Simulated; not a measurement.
# Ti₂FeS₄: single-point calculation

- system: Ti₂FeS₄ (7 atoms in the cell)
- method: DFT, PBEsol, PAW, plane waves, scalar-relativistic, spin-polarised

The structure derives from an entry of the Crystallography Open Database. It belongs to a series of runs on one base structure; here: spin on, no starting moments, plain SCF. Figures and captions count atoms from 1; the log counts them from 0 in places.

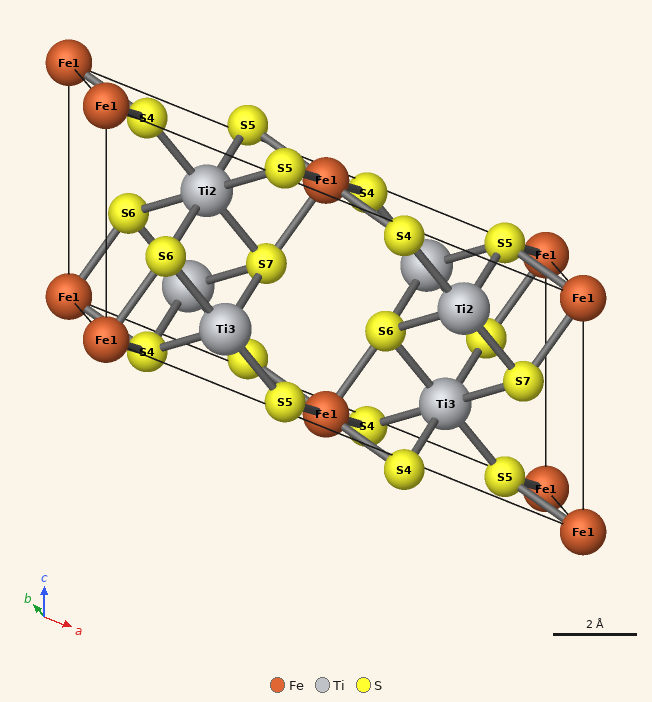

The input geometry (ball-and-stick view of the cell 2 times as large as that of the calculation, set on its symmetry axes, seen slightly off an axis; atoms are numbered from 1 in the order of the input). Near neighbours in the crystal (not all of them lie inside the picture): Fe has 6 S at 2.48 to 2.49 Å; Ti has 6 S at 2.48 Å; S has 2 Fe at 2.48 Å and 3 Ti at 2.48 Å; S has 1 Fe at 2.49 Å and 3 Ti at 2.48 Å.

Key numbers

- outcome: converged
- space group (tolerance 0.01 Å): C2/m (12)
- electrons treated: 64
- free energy: −12944.3354 eV
- Fermi energy: 9.879 eV
- net moment of the cell: 2.40 μB
- integrated absolute moment: 3.78 μB
- pressure: −9.42 GPa
- largest force (length of the vector): 0.628 eV/Å
- hardware: 2 threads of an Arm (aarch64) CPU, shared host
- wall time: 71 s (CPU time 2.3 min)
- peak memory: 0.7 GiB

Remarks

Warnings of the run: spin is on but no starting moments are given. The cell is under a tension of 9.4 GPa at this level, so it is not at its equilibrium volume.

Input file
```yaml
crystal:
  lattice:
    - [6.66979218, -1.7185, 0.0]
    - [6.66979218, 1.7185, 0.0]
    - [-2.64731107, 0.0, 5.33197459]
  atoms:
    - { symbol: Fe, position: [0.0, 0.0, 0.0] }
    - { symbol: Ti, position: [0.75, 0.75, 0.75] }
    - { symbol: Ti, position: [0.25, 0.25, 0.25] }
    - { symbol: S, position: [0.625, 0.625, 0.95833] }
    - { symbol: S, position: [0.375, 0.375, 0.04167] }
    - { symbol: S, position: [0.125, 0.125, 0.45833] }
    - { symbol: S, position: [0.875, 0.875, 0.54167] }
hamiltonian:
  xc: pbesol
  pseudopotentials: { kind: paw }
basis:
  ecutwfc: 420
kpoints:
  mp_grid: { grid: [6, 6, 4] }
scf:
  occupations: { method: fermi_dirac, width: 0.03 }
  lower_state_search: "off"
output:
  forces: true
  stress: true
magnetization:
  spin_polarized: true
```

Log
```
basis.fft_grid_basis auto: the FFT boxes are laid along the combinations [[1, -1, 0], [0, 1, 0], [0, 0, 1]] of the cell's own vectors, 3.437, 6.888 and 5.953 Å long. The dense box has 24×48×40 points. Along the cell's own vectors, as sized, it would have 48×48×40, 2.00 times as many. [...]
band count auto-derived: 43 (N_el = 64.0; filled up to band 32; 39 by the electrons, moments and atoms)
Engine: dft, aarch64-unknown-linux-gnu
Pseudopotentials: kind: paw
Pseudopotential: Fe, paw, valence charge 16, recommended cutoff 420 eV (normal), Fe.paw
Pseudopotential: Ti, paw, valence charge 12, recommended cutoff 420 eV (normal), Ti.paw
Pseudopotential: S, paw, valence charge 6, recommended cutoff 420 eV (normal), S.paw
Functional definition: PBEsol
  exchange = pbesol_x
  correlation = pbesol_c
Crystal: 7 atoms, lattice volume = 122.231 Å³
Basis set: ecut = 420 eV, 2359 PW (Γ), FFT grids on a1−a2, a2, a3, exchange–correlation on 48×96×80 points (8 copies of the dense FFT grid, shifted against one another)
Bands: 43, of which v1, the nominal top of the filled ones, is band 32 counted from 1 (31 counted from 0)
Symmetry: 4 space group operations
Space group: C2/m (ITA 12), of the structure as read, at distance tolerance 5.0e-5 Å
k-points: 47 of 144
Non-local potential: Fe, projectors of the file, l = 0: 3, l = 1: 2, l = 2: 3, l = 3: 1
Non-local potential: Ti, projectors of the file, l = 0: 3, l = 1: 2, l = 2: 3, l = 3: 1
Non-local potential: S, projectors of the file, l = 0: 2, l = 1: 2, l = 2: 2
PAW form: soft (Blöchl's): semilocal exchange-correlation on the pseudo side does not see the compensation charge
PAW frozen core: Fe, regenerated for the run's functional, and the local potential with it (the file was generated under x = pbe(κ = 0.804, μ = 0.2195149727645171), c = pbe(β = 0.06672455060314922))
PAW frozen core: Ti, regenerated for the run's functional, and the local potential with it (the file was generated under x = pbe(κ = 0.804, μ = 0.2195149727645171), c = pbe(β = 0.06672455060314922))
PAW frozen core: S, regenerated for the run's functional, and the local potential with it (the file was generated under x = pbe(κ = 0.804, μ = 0.2195149727645171), c = pbe(β = 0.06672455060314922))
PAW one-centre angular grid: Fe, 590 points (default); XC on 64 Gauss nodes
PAW one-centre angular grid: Ti, 590 points (default); XC on 64 Gauss nodes
PAW one-centre angular grid: S, 110 points (default); XC on 64 Gauss nodes
Initial density: superposition of atomic densities (chi_scale 0.1, normalization cell, long waves kept (reshape's long-wave potential 0.05 eV rms))
Initial wavefunctions: pseudopotential atomic-orbital guess
Functional: x = pbesol(κ = 0.804, μ = 0.12345679012345678), c = pbesol(β = 0.046)
SCF iter   1: F=—  HF=-12948.437196 eV  |F-HF|=—  |Δ(HF+E_count)|=         —  Δρ=8.81e-2 (↑8.81e-2 ↓8.81e-2)  dr2=4.92e1  dr2_m=0.00e0  M=0.000 μB ∫|m|=0.000 μB  β_m=0.30  ethr=3.10e-3  ⟨swp⟩=6.1  Hψ=7736  notcnv=0  defer=2
preconditioner: auto → Kerker (q_TF=auto, 2.449 Å⁻¹)  [metal: Δε(μ)=0.012 eV  Ē_g=6.360 eV  σ=0.030 eV  W_gap=0.10  n_scr=38 (ndim 8)  ℏωp=21.2 eV  f_vac=0.003  D(μ)=4.62/eV (n_scr^D=38)]
spin=Collinear: Kerker preconditioning applied to the charge; magnetization (m = ρ↑ − ρ↓) channel mixes plain (no charge-response kernel on spin).
SCF iter   2: F=—  HF=-12953.555784 eV  |F-HF|=—  |Δ(HF+E_count)|=    5.12e0  Δρ=2.12e-1 (↑2.12e-1 ↓2.12e-1)  dr2=3.45e2  dr2_m=0.00e0  M=0.000 μB ∫|m|=0.000 μB  β_m=0.16  ethr=3.10e-3  ⟨swp⟩=4.0  Hψ=4936  notcnv=0  defer=113  recentre
SCF iter   3: F=—  HF=-12945.430441 eV  |F-HF|=—  |Δ(HF+E_count)|=    8.13e0  Δρ=4.54e-2 (↑4.54e-2 ↓4.54e-2)  dr2=1.45e1  dr2_m=0.00e0  M=0.000 μB ∫|m|=0.000 μB  β_m=0.21  ethr=3.10e-3  ⟨swp⟩=3.6  Hψ=4845  notcnv=0  defer=117
SCF iter   4: F=—  HF=-12944.337667 eV  |F-HF|=—  |Δ(HF+E_count)|=    1.09e0  Δρ=1.77e-2 (↑1.77e-2 ↓1.77e-2)  dr2=1.97e0  dr2_m=0.00e0  M=0.000 μB ∫|m|=0.000 μB  β_m=0.10  ethr=3.10e-3  ⟨swp⟩=2.0  Hψ=2918  notcnv=0  defer=182
SCF iter   5: F=—  HF=-12944.122595 eV  |F-HF|=—  |Δ(HF+E_count)|=   2.15e-1  Δρ=1.33e-2 (↑1.33e-2 ↓1.33e-2)  dr2=1.22e0  dr2_m=0.00e0  M=0.000 μB ∫|m|=0.000 μB  β_m=0.31  ethr=3.08e-3  ⟨swp⟩=2.0  Hψ=2589  notcnv=0  defer=182
SCF iter   6: F=—  HF=-12938.788148 eV  |F-HF|=—  |Δ(HF+E_count)|=    5.33e0  Δρ=1.80e-1 (↑1.11e-1 ↓1.80e-1)  dr2=2.40e1  dr2_m=2.17e1  M=8.330 μB ∫|m|=8.330 μB  ethr=1.91e-3  ⟨swp⟩=2.0  Hψ=2924  notcnv=0  defer=182
Mixer restart at iter 6: flushing history
SCF iter   7: F=—  HF=-12944.613837 eV  |F-HF|=—  |Δ(HF+E_count)|=         —  Δρ=6.34e-2 (↑3.21e-2 ↓6.34e-2)  dr2=1.53e1  dr2_m=6.56e-1  M=6.134 μB ∫|m|=6.208 μB  β_m=0.31  ethr=1.91e-3  ⟨swp⟩=4.9  Hψ=8939  notcnv=0  defer=229
SCF iter   8: F=—  HF=-12944.966258 eV  |F-HF|=—  |Δ(HF+E_count)|=   3.52e-1  Δρ=1.24e-1 (↑6.01e-2 ↓1.24e-1)  dr2=2.90e1  dr2_m=5.07e0  M=2.536 μB ∫|m|=2.781 μB  β_m=0.15  ethr=1.91e-3  ⟨swp⟩=3.2  Hψ=9212  notcnv=0  defer=271  recentre
SCF iter   9: F=—  HF=-12944.127751 eV  |F-HF|=—  |Δ(HF+E_count)|=   8.39e-1  Δρ=4.80e-2 (↑2.38e-2 ↓4.80e-2)  dr2=7.30e0  dr2_m=5.52e-1  M=5.702 μB ∫|m|=5.775 μB  β_m=0.05  ethr=1.91e-3  ⟨swp⟩=2.7  Hψ=8683  notcnv=0  defer=320
SCF iter  10: F=—  HF=-12943.869002 eV  |F-HF|=—  |Δ(HF+E_count)|=   2.59e-1  Δρ=2.67e-2 (↑2.67e-2 ↓2.55e-2)  dr2=4.18e-1  dr2_m=5.53e-1  M=4.704 μB ∫|m|=4.800 μB  β_m=0.09  ethr=1.91e-3  ⟨swp⟩=2.0  Hψ=5549  notcnv=0  defer=312
SCF iter  11: F=—  HF=-12943.986562 eV  |F-HF|=—  |Δ(HF+E_count)|=   1.18e-1  Δρ=3.02e-2 (↑2.03e-2 ↓3.02e-2)  dr2=4.59e-1  dr2_m=6.11e-1  M=3.975 μB ∫|m|=4.115 μB  β_m=0.13  ethr=6.53e-4  ⟨swp⟩=2.9  Hψ=6793  notcnv=0  defer=236
SCF iter  12: F=—  HF=-12944.396586 eV  |F-HF|=—  |Δ(HF+E_count)|=   4.10e-1  Δρ=6.59e-2 (↑1.88e-2 ↓6.59e-2)  dr2=6.11e0  dr2_m=1.54e0  M=2.646 μB ∫|m|=2.933 μB  β_m=0.24  ethr=6.53e-4  ⟨swp⟩=2.3  Hψ=6400  notcnv=0  defer=249  recentre
SCF iter  13: F=—  HF=-12944.257970 eV  |F-HF|=—  |Δ(HF+E_count)|=   1.39e-1  Δρ=3.11e-2 (↑1.79e-2 ↓3.11e-2)  dr2=1.83e0  dr2_m=4.57e-1  M=2.962 μB ∫|m|=3.195 μB  β_m=0.36  ethr=6.53e-4  ⟨swp⟩=2.1  Hψ=5950  notcnv=0  defer=288
SCF iter  14: F=—  HF=-12944.308502 eV  |F-HF|=—  |Δ(HF+E_count)|=   5.05e-2  Δρ=1.46e-2 (↑9.42e-3 ↓1.46e-2)  dr2=4.67e-1  dr2_m=1.02e-1  M=2.684 μB ∫|m|=3.050 μB  β_m=0.50  ethr=6.53e-4  ⟨swp⟩=2.3  Hψ=5256  notcnv=0  defer=312
SCF iter  15: F=—  HF=-12944.314599 eV  |F-HF|=—  |Δ(HF+E_count)|=   6.10e-3  Δρ=8.25e-3 (↑6.82e-3 ↓8.25e-3)  dr2=2.09e-1  dr2_m=3.63e-2  M=2.621 μB ∫|m|=3.206 μB  β_m=0.58  ethr=6.53e-4  ⟨swp⟩=2.0  Hψ=4591  notcnv=0  defer=309
SCF iter  16: F=—  HF=-12944.334798 eV  |F-HF|=—  |Δ(HF+E_count)|=   2.02e-2  Δρ=1.05e-2 (↑1.20e-3 ↓1.05e-2)  dr2=2.06e-1  dr2_m=2.95e-2  M=2.587 μB ∫|m|=3.619 μB  β_m=0.79  ethr=3.27e-4  ⟨swp⟩=2.2  Hψ=4881  notcnv=0  defer=309
SCF iter  17: F=—  HF=-12944.332880 eV  |F-HF|=—  |Δ(HF+E_count)|=   1.92e-3  Δρ=3.81e-3 (↑2.48e-3 ↓3.81e-3)  dr2=1.30e-2  dr2_m=8.83e-3  M=2.340 μB ∫|m|=3.872 μB  β_m=0.72  ethr=3.23e-4  ⟨swp⟩=2.0  Hψ=4818  notcnv=0  defer=308
SCF iter  18: F=—  HF=-12944.335258 eV  |F-HF|=—  |Δ(HF+E_count)|=   2.38e-3  Δρ=2.55e-3 (↑1.03e-3 ↓2.55e-3)  dr2=1.77e-2  dr2_m=1.34e-3  M=2.359 μB ∫|m|=3.773 μB  β_m=0.86  ethr=2.03e-5  ⟨swp⟩=2.0  Hψ=5297  notcnv=0  defer=318
SCF iter  19: F=—  HF=-12944.335306 eV  |F-HF|=—  |Δ(HF+E_count)|=   4.80e-5  Δρ=1.26e-3 (↑4.39e-4 ↓1.26e-3)  dr2=3.26e-3  dr2_m=4.15e-4  M=2.379 μB ∫|m|=3.781 μB  β_m=0.93  ethr=2.03e-5  ⟨swp⟩=1.5  Hψ=4058  notcnv=0  defer=318
SCF iter  20: F=—  HF=-12944.335389 eV  |F-HF|=—  |Δ(HF+E_count)|=   8.30e-5  Δρ=4.02e-4 (↑2.57e-4 ↓4.02e-4)  dr2=5.09e-4  dr2_m=3.49e-5  M=2.394 μB ∫|m|=3.775 μB  β_m=0.79  ethr=5.10e-6  ⟨swp⟩=1.2  Hψ=3779  notcnv=0  defer=318
SCF iter  21: F=—  HF=-12944.335387 eV  |F-HF|=—  |Δ(HF+E_count)|=   2.21e-6  Δρ=1.68e-4 (↑3.95e-5 ↓1.68e-4)  dr2=4.14e-5  dr2_m=8.82e-6  M=2.403 μB ∫|m|=3.778 μB  β_m=0.80  ethr=7.95e-7  ⟨swp⟩=1.8  Hψ=3868  notcnv=0  defer=318
SCF iter  22: F=—  HF=-12944.335387 eV  |F-HF|=—  |Δ(HF+E_count)|=   6.20e-8  Δρ=6.67e-5 (↑4.64e-5 ↓6.67e-5)  dr2=1.83e-5  dr2_m=3.71e-7  M=2.402 μB ∫|m|=3.776 μB  β_m=0.78  ethr=6.47e-8  ⟨swp⟩=2.0  Hψ=4384  notcnv=0  defer=318
SCF iter  23: F=—  HF=-12944.335386 eV  |F-HF|=—  |Δ(HF+E_count)|=   3.51e-7  Δρ=4.05e-5 (↑1.74e-5 ↓4.05e-5)  dr2=2.27e-6  dr2_m=6.13e-7  M=2.403 μB ∫|m|=3.777 μB  β_m=0.76  ethr=2.85e-8  ⟨swp⟩=1.7  Hψ=3924  notcnv=0  defer=318
SCF iter  24: F=—  HF=-12944.335387 eV  |F-HF|=—  |Δ(HF+E_count)|=   2.15e-7  Δρ=3.94e-5 (↑1.11e-5 ↓3.94e-5)  dr2=2.97e-6  dr2_m=4.03e-7  M=2.403 μB ∫|m|=3.777 μB  β_m=0.76  ethr=3.54e-9  ⟨swp⟩=1.3  Hψ=3754  notcnv=0  defer=318
SCF iter  25: F=—  HF=-12944.335387 eV  |F-HF|=—  |Δ(HF+E_count)|=   8.55e-8  Δρ=2.29e-5 (↑8.48e-6 ↓2.29e-5)  dr2=1.80e-6  dr2_m=7.67e-8  M=2.403 μB ∫|m|=3.776 μB  β_m=0.79  ethr=3.54e-9  ⟨swp⟩=2.0  Hψ=3948  notcnv=0  defer=318
SCF iter  26: F=—  HF=-12944.335387 eV  |F-HF|=—  |Δ(HF+E_count)|=   5.35e-8  Δρ=2.58e-5 (↑1.02e-5 ↓2.58e-5)  dr2=2.06e-6  dr2_m=8.25e-8  M=2.403 μB ∫|m|=3.776 μB  β_m=0.89  ethr=2.81e-9  ⟨swp⟩=1.0  Hψ=3720  notcnv=0  defer=318
iter 27 met the thresholds in force, and the SCF goes on: an eigenvalue changes by 1.64 meV, over its tolerance of 0.50 meV (output.eigenvalues, Limitations)
SCF iter  27: F=-12944.335387 eV  HF=-12944.335387 eV  |F-HF|=5.86e-8  |Δ(HF+E_count)|=   3.37e-8  Δρ=4.35e-6 (↑2.55e-6 ↓4.35e-6)  dr2=6.50e-8  dr2_m=2.75e-9  M=2.403 μB ∫|m|=3.776 μB  β_m=0.81  ethr=1.56e-10  ⟨swp⟩=8.7  Hψ=16140  notcnv=0
SCF iter  28: F=-12944.335387 eV  HF=-12944.335387 eV  |F-HF|=4.12e-9  |Δ(HF+E_count)|=   1.60e-9  Δρ=1.37e-6 (↑8.71e-7 ↓1.37e-6)  dr2=5.93e-9  dr2_m=4.13e-10  M=2.403 μB ∫|m|=3.776 μB  ethr=1.02e-10  ⟨swp⟩=2.0  Hψ=11139  notcnv=0
SCF 1 converged in 28 iterations: F = -12944.335387 eV  dr2 = 5.93e-9
  greatest PAW one-centre occupation: 1.004 electrons in one spin orbital (limit 2), on the Fe atom at site 0 (counted from 0), in its partial waves of l = 1
```

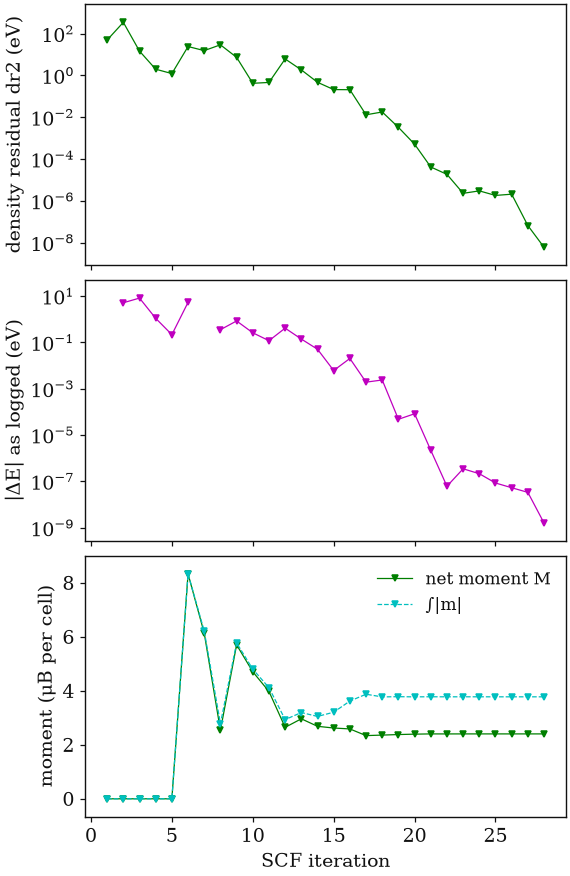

Convergence of the self-consistent field: density residual dr2, size of the energy change and magnetic moment against the SCF iteration. The residual falls unevenly and jumps up by a factor of two or more 3 times on the way down. The net moment goes from 0.0 to 2.4 μB per cell, with excursions between 0.0 and 8.3 on the way.

```
SCF converged after 28 iterations
an eigenvalue changed by more than its tolerance at an iteration that met the thresholds in force, so the SCF went on 1 time: the last check found none over its tolerance
Magnetization: 2.4030 μB (33.2015 up, 30.7985 down)
Absolute magnetization: 3.7756 μB (∫|ρ↑−ρ↓|, with the PAW one-centre terms)
Spin contamination: 0.6406 ħ² per cell (⟨S²⟩ above its minimum at these occupations)
Per-site moments (μB) at R_I (Å): [(2.7644792889022782, 1.0240509730511516), (-0.2389509768174775, 1.0236063785687584), (-0.23895097681747754, 1.0236063785687586), (0.05128439891304852, 1.0236063785687584), (0.05128439891304862, 1.0236063785687586), (0.03841162000268152, 1.0236063785687586), (0.038411620002681474, 1.0236063785687595)]
Free energy (F): -12944.335387 eV
Harris-Foulkes:  -12944.335387 eV  (|F-HF|=4.12e-9)
Internal energy: -12944.316553 eV  (E = F + TS)
E sigma→0 (E₀):  -12944.325970 eV
Entropy (-TS):   -0.018834 eV (-2.691 meV/atom)
Fermi energy:    9.879385 eV
--- Per-component energies (eV) ---
  E_band       = -706.947422
  E_kinetic    = 1313.966831
  E_local      = -5896.532630  (includes V_loc(G=0)·N_el)
  E_nonlocal   = 357.986372
  E_hartree    = 2460.143530
  E_xc         = -693.170556
  E_vxc        = -741.633446  (∫ρ·V_xc dr)
  E_paw        = -5718.609810  (= ΣΔE_a)
  E_vpaw       = -661.016743  (= ΣTr[D̂ρ^β])
  E_aug_tail   = 0.001111  (compensation charges beyond the density's cutoff)
  E_ewald      = -4768.807169
  E_core_change = 0.705768  (= ΣΔE_core)
  E_smearing   = -0.018834  (= −TS)
  E_closure    = 0.000000  (closes the sum)
  Σ components = -12944.335387   (vs F -12944.335387, Δ=0.00e0)
--- Forces (eV/Å), atoms counted from 1 ---
  atom   1  Fe    -0.00000000     0.00000000    -0.00000000
  atom   2  Ti     0.01667991     0.00000000    -0.62795529
  atom   3  Ti    -0.01667991     0.00000000     0.62795529
  atom   4  S     -0.04920704     0.00000000     0.09373341
  atom   5  S      0.04920704     0.00000000    -0.09373341
  atom   6  S      0.39612892     0.00000000    -0.15489282
  atom   7  S     -0.39612892     0.00000000     0.15489282
  max |Σ_I F_I| component: 0.00e0 eV/Å
--- Stress (GPa, compression-positive) ---
       -9.382202       0.000000      -1.528546
        0.000000      -8.944227      -0.000000
       -1.528543      -0.000000      -9.919953
  P = ⅓ Tr σ = -9.4155 GPa (-94.155 kbar)
```

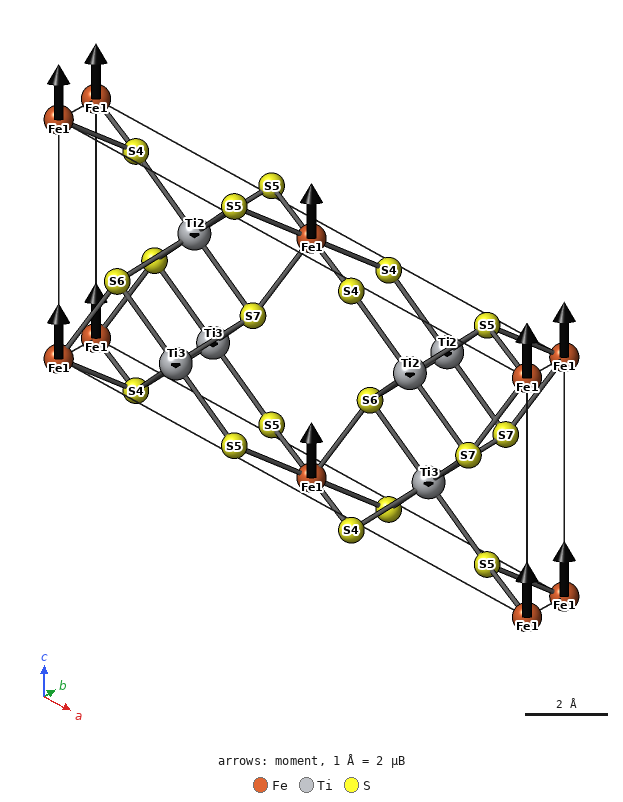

Magnetic moments of the sites as black arrows (ball-and-stick view of the cell 2 times as large as that of the calculation, set on its symmetry axes, seen slightly off an axis; atoms are numbered from 1 in the order of the input); small moments hardly show. The run is collinear, so the axis drawn is arbitrary. Site moments: Fe1 (2.76 μB); Ti2, Ti3 (−0.24 μB); S4, S5 (0.05 μB). They are counted near the atoms and needn't add up to the moment of the cell.

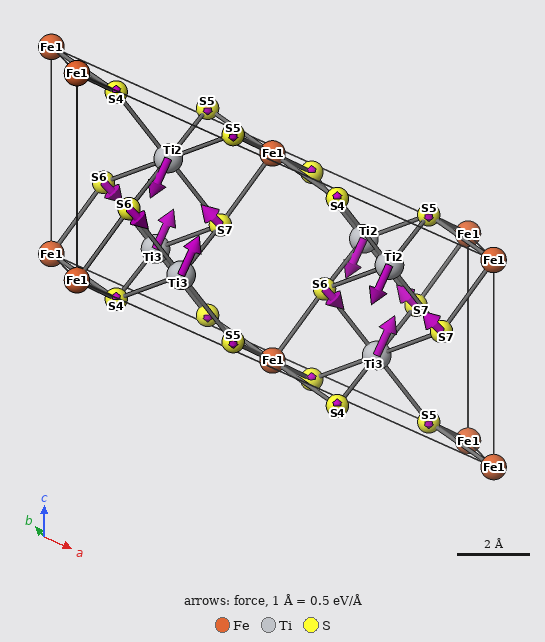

Forces on the atoms as pink arrows (ball-and-stick view of the cell 2 times as large as that of the calculation, set on its symmetry axes, seen slightly off an axis; atoms are numbered from 1 in the order of the input). The largest act on Ti2, Ti3 (0.63 eV/Å); S6, S7 (0.43 eV/Å). The geometry is not a stationary point of this energy.
